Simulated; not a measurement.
# SnS₂: crystal structure

SnS₂ in the tetragonal space group I4̄2d; a = 5.778 Å and c = 9.964 Å. The picture shows the structure after relaxing cell and atoms with PBEsol.

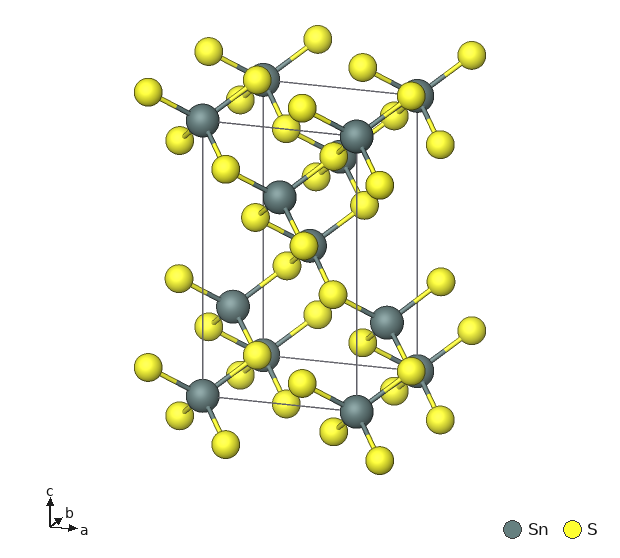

Thin lines mark the conventional cell. Atoms beyond the cell are drawn where they complete the neighbours of those inside.

## Read from the plot

1. By how many S atoms is Sn surrounded, and in which shape?
2. And seen from S: to which atoms is it bound?
3. Which formula do these two numbers give?

## Answers

1. Four S, at the corners of a distorted tetrahedron, 2.41 Å away.
2. To two Sn.
3. Each Sn has 4 bonds to S and each S has 2 to Sn, so there are 4/2 = 2 S for each Sn: SnS₂.

This is not the usual form of SnS₂, which has the space group P3̄m1.

Run time: 13 s on 8 threads of Intel Xeon at 2.60GHz (Ice Lake), shared host (cell relaxation, PBEsol, SnS2, 6 atoms, k-mesh 6×6×6, cutoff 420 eV).
